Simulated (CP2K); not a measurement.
**PBE/def2-TZVP run of CH4O (methanol)**

What is the energy change on altering one bond length of CH4O (methanol) at PBE/def2-TZVP? 

The calculation is run with CP2K 2026.2.

2 further runs of the same task are left out: 2 set aside as unsound or not needed.

**Experimental background.**

NIST CCCBDB quotes, for the gas: dipole moment 1.7 D.

How close the calculation comes is told below.

## 1. The molecule

CH4O: 6 atoms, total charge 0, spin state singlet. SMILES: `CO`. Geometry: relaxed at PBE0-D4/def2-TZVP.

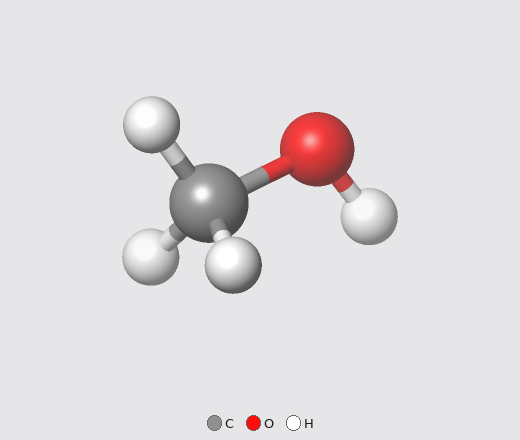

The structure, seen from a chosen angle (carbon grey, oxygen red, hydrogen white).

## 2. The energy at PBE/def2-TZVP

The input, gas.inp:

```
&GLOBAL
   PROJECT_NAME gas
   RUN_TYPE ENERGY
   PRINT_LEVEL MEDIUM
&END GLOBAL

&FORCE_EVAL
   METHOD QS
   &DFT
      BASIS_SET_FILE_NAME ./def2_tzvp.basis
      POTENTIAL_FILE_NAME POTENTIAL
      CHARGE 0
      MULTIPLICITY 1
      ! Quickstep
      &QS
         METHOD GAPW
         EPS_DEFAULT 1.0E-10
      &END QS
      &MGRID
         CUTOFF 280
         REL_CUTOFF 50
         NGRIDS 4
      &END MGRID
      &POISSON
         PERIODIC NONE
         POISSON_SOLVER MULTIPOLE
      &END POISSON
      &SCF
         SCF_GUESS ATOMIC
         EPS_SCF 1.0E-07
         MAX_SCF 100
         ADDED_MOS 10
         &DIAGONALIZATION
            ALGORITHM STANDARD
         &END DIAGONALIZATION
         &MIXING
            METHOD DIRECT_P_MIXING
            ALPHA 0.4
         &END MIXING
      &END SCF
      ! functional
      &XC
         &XC_FUNCTIONAL
            &GGA_X_PBE
            &END GGA_X_PBE
            &GGA_C_PBE
            &END GGA_C_PBE
         &END XC_FUNCTIONAL
      &END XC
      &PRINT
         &MOMENTS
            PERIODIC F
            REFERENCE COM
            MAX_MOMENT 1
         &END MOMENTS
         &MO ON
            ENERGIES T
            OCCUPATION_NUMBERS T
            NDIGITS 6
            &EACH
               QS_SCF 0
            &END EACH
            ADD_LAST NUMERIC
         &END MO
         &LOWDIN ON
         &END LOWDIN
         &HIRSHFELD OFF
         &END HIRSHFELD
         &MO_MOLDEN ON
            NDIGITS 8
         &END MO_MOLDEN
      &END PRINT
   &END DFT
   ! atoms, cell and kinds
   &SUBSYS
      ! box in angstrom
      &CELL
         ABC [angstrom] 8.7 9 9.2
         PERIODIC NONE
      &END CELL
      &COORD
         C     -0.088400    -0.207400    -0.275700
         O     -0.165000     0.316500     1.030100
         H     -0.864700    -0.968400    -0.360900
         H      0.878800    -0.683600    -0.479200
         H     -0.272700     0.554400    -1.043400
         H      0.512100     0.988500     1.129100
      &END COORD
      &TOPOLOGY
         &CENTER_COORDINATES
         &END CENTER_COORDINATES
      &END TOPOLOGY
      &KIND C
         BASIS_SET def2-TZVP
         POTENTIAL ALL
         LEBEDEV_GRID 194
         RADIAL_GRID 100
      &END KIND
      &KIND O
         BASIS_SET def2-TZVP
         POTENTIAL ALL
         LEBEDEV_GRID 194
         RADIAL_GRID 100
      &END KIND
      &KIND H
         BASIS_SET def2-TZVP
         POTENTIAL ALL
         LEBEDEV_GRID 194
         RADIAL_GRID 100
      &END KIND
   &END SUBSYS
&END FORCE_EVAL
```

On the command line:

```bash
$ OMP_NUM_THREADS=1 cp2k.psmp gas.inp > gas.out
```

The program printed, shortened:

```text
CP2K| version string:                                       CP2K version 2026.2
[...]
 GLOBAL| Method name                                                        CP2K
[...]
 GLOBAL| Run type                                                         ENERGY
[...]
 DFT| Spin restricted Kohn-Sham (RKS) calculation                            RKS
 DFT| Multiplicity                                                             1
[...]
 DFT| Charge                                                                   0
[...]
 FUNCTIONAL| GGA_X_PBE:
[...]
 FUNCTIONAL| GGA_C_PBE:
[...]
 QS| Method:                                                                GAPW
[...]
 QS| Density cutoff [a.u.]:                                                140.0
[...]
 QS| Relative density cutoff [a.u.]:                                        25.0
[...]
                             - Atoms:                                          6
[...]
                             - Spherical basis functions:                     86
[...]
 Number of electrons:                                                         18
[...]
     1 P_Mix/Diag. 0.40E+00    0.6     0.25968286      -115.7695275002 -1.16E+02
[...]
    13 DIIS/Diag.  0.37E-06    0.6     0.00000009      -115.6290507843 -8.10E-13
  *** SCF run converged in    13 steps ***
[...]
  Overlap energy of the core charge distribution:               0.00000239118664
  Self energy of the core charge distribution:               -107.66476268239731
  Core Hamiltonian energy:                                    -11.56861555188908
  Hartree energy:                                              31.86164273169281
  Exchange-correlation energy:                                 -6.21460664231545
[...]
                     Mulliken Population Analysis
 #  Atom  Element  Kind  Atomic population                           Net charge
       1     C        1          6.199924                             -0.199924
       2     O        2          8.429414                             -0.429414
       3     H        3          0.876250                              0.123750
       4     H        3          0.895398                              0.104602
       5     H        3          0.895036                              0.104964
       6     H        3          0.703978                              0.296022
 # Total charge                             18.000000                 -0.000000
[...]
  Dipole moment [Debye]
    X=  0.1100785E+01 Y=  0.5458579E+00 Z= -0.1036104E+01  Total=      1.6072338
 ENERGY| Total FORCE_EVAL ( QS ) energy [hartree]           -115.629050784272991
[...]
```

Run time: 9 s. Hardware: 1 thread of Arm Neoverse V2, shared host; peak memory 0.45 GiB.

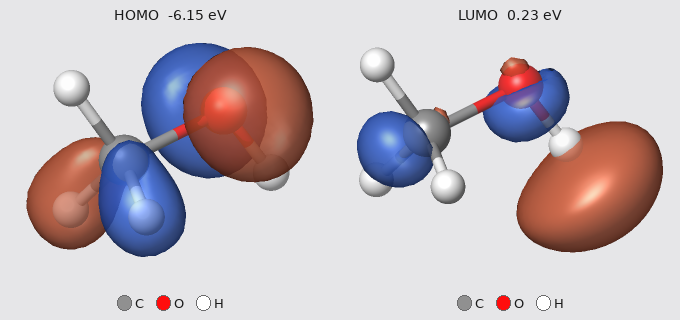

Frontier orbitals of this run, surfaces at ±0.2 Å^-3/2.

## 3. The distorted shape, same level

The input, molecule.xyz:

```xyz
6

C     -0.291520    -0.408990    -0.305399
O     -0.368120     0.114910     1.000401
H     -1.067820    -1.169990    -0.390599
H      0.675680    -0.885190    -0.508899
H     -0.475820     0.352810    -1.073099
H      0.512100     0.988500     1.129100
```

The input, job.inp:

```
&GLOBAL
 PROJECT_NAME job
 RUN_TYPE ENERGY
 PRINT_LEVEL MEDIUM
&END GLOBAL

&FORCE_EVAL
 METHOD Quickstep
 &DFT
  BASIS_SET_FILE_NAME ./def2_tzvp.basis
  POTENTIAL_FILE_NAME POTENTIAL
  CHARGE 0
  MULTIPLICITY 1
  &QS
   METHOD GAPW
   EPS_DEFAULT 1.0E-10
  &END QS
  &MGRID
   CUTOFF 280
   REL_CUTOFF 50
   NGRIDS 4
  &END MGRID
  &POISSON
   PERIODIC NONE
   POISSON_SOLVER MULTIPOLE
  &END POISSON
  &SCF
   SCF_GUESS ATOMIC
   EPS_SCF 1.0E-06
   MAX_SCF 50
   &OT ON
    MINIMIZER CG
    PRECONDITIONER FULL_ALL
   &END OT
   &OUTER_SCF
    EPS_SCF 1.0E-06
    MAX_SCF 5
   &END OUTER_SCF
  &END SCF
  &XC
   &XC_FUNCTIONAL
    &GGA_X_PBE
    &END GGA_X_PBE
    &GGA_C_PBE
    &END GGA_C_PBE
   &END XC_FUNCTIONAL
  &END XC
  &PRINT
   &MOMENTS
    PERIODIC F
    REFERENCE COM
    MAX_MOMENT 1
   &END MOMENTS
   &MO_CUBES
    NLUMO 1
    NHOMO -1
    WRITE_CUBE F
   &END MO_CUBES
   &LOWDIN ON
   &END LOWDIN
   &HIRSHFELD OFF
   &END HIRSHFELD
  &END PRINT
 &END DFT
 &SUBSYS
  &CELL
   ABC [angstrom] 8.7 9.2 9.2
   PERIODIC NONE
  &END CELL
  &TOPOLOGY
   COORD_FILE_NAME molecule.xyz
   COORD_FILE_FORMAT XYZ
   &CENTER_COORDINATES
   &END CENTER_COORDINATES
  &END TOPOLOGY
  &KIND C
   BASIS_SET def2-TZVP
   POTENTIAL ALL
   LEBEDEV_GRID 194
   RADIAL_GRID 100
  &END KIND
  &KIND O
   BASIS_SET def2-TZVP
   POTENTIAL ALL
   LEBEDEV_GRID 194
   RADIAL_GRID 100
  &END KIND
  &KIND H
   BASIS_SET def2-TZVP
   POTENTIAL ALL
   LEBEDEV_GRID 194
   RADIAL_GRID 100
  &END KIND
 &END SUBSYS
&END FORCE_EVAL
```

On the command line:

```bash
$ OMP_NUM_THREADS=1 cp2k.psmp -i job.inp -o job.out
```

The program printed, shortened:

```text
CP2K| version string:                                       CP2K version 2026.2
[...]
 GLOBAL| Method name                                                        CP2K
[...]
 GLOBAL| Run type                                                         ENERGY
[...]
 DFT| Spin restricted Kohn-Sham (RKS) calculation                            RKS
 DFT| Multiplicity                                                             1
[...]
 DFT| Charge                                                                   0
[...]
 FUNCTIONAL| GGA_X_PBE:
[...]
 FUNCTIONAL| GGA_C_PBE:
[...]
 QS| Method:                                                                GAPW
[...]
 QS| Density cutoff [a.u.]:                                                140.0
[...]
 QS| Relative density cutoff [a.u.]:                                        25.0
[...]
                             - Atoms:                                          6
[...]
                             - Spherical basis functions:                     86
[...]
 Number of electrons:                                                         18
[...]
     1 OT CG       0.15E+00    0.6     0.70664097       -97.7444898940 -9.77E+01
[...]
     5 OT CG       0.12E+00    0.6     0.00000029      -115.5917601346 -1.09E-10
  *** SCF run converged in     5 steps ***
[...]
  Overlap energy of the core charge distribution:               0.00000233641296
  Self energy of the core charge distribution:               -107.66476268239731
  Core Hamiltonian energy:                                    -11.87422211951110
  Hartree energy:                                              32.21278382889882
  Exchange-correlation energy:                                 -6.14461479979782
[...]
  Dipole moment [Debye]
    X=  0.1140907E+01 Y=  0.5790235E+00 Z= -0.1043394E+01  Total=      1.6509413
[...]
 WARNING : did not converge in ot_eigensolver
 number of iterations          299  exceeded maximum
 current gradient / target gradient   2.7929359124969451E-004  /    1.0000000000000001E-005
[...]
 HOMO - LUMO gap [eV] :    4.439590
 ENERGY| Total FORCE_EVAL ( QS ) energy [hartree]           -115.591760134620088
[...]
```

Run time: 56 s. Hardware: 1 thread of Arm Neoverse V2, shared host; peak memory 0.45 GiB.

## 4. Outcome

At PBE/def2-TZVP:

```
                                                         quantity          value
                                        first shape: total energy  -115.62905 Eh
                                       first shape: dipole moment         1.61 D
                                         first shape: HOMO energy       -6.15 eV
                                         first shape: LUMO energy        0.23 eV
                                       first shape: HOMO–LUMO gap        6.38 eV
                                    distorted shape: total energy  -115.59176 Eh
                                   distorted shape: dipole moment         1.65 D
                                     distorted shape: HOMO energy       -5.95 eV
                                     distorted shape: LUMO energy       -1.51 eV
                                   distorted shape: HOMO–LUMO gap        4.44 eV
energy change with the O2–H6 bond stretched from 0.959 to 1.247 Å       1.015 eV
```

**Reading.** With the O2–H6 bond stretched from 0.959 to 1.247 Å the energy rises by 1.01 eV (98 kJ/mol). The first shape isn't relaxed at this level, so the change isn't measured from a minimum. Experiment gives 1.70 D for the dipole moment (NIST CCCBDB), so the computed value is 0.09 D (5 %) too low.
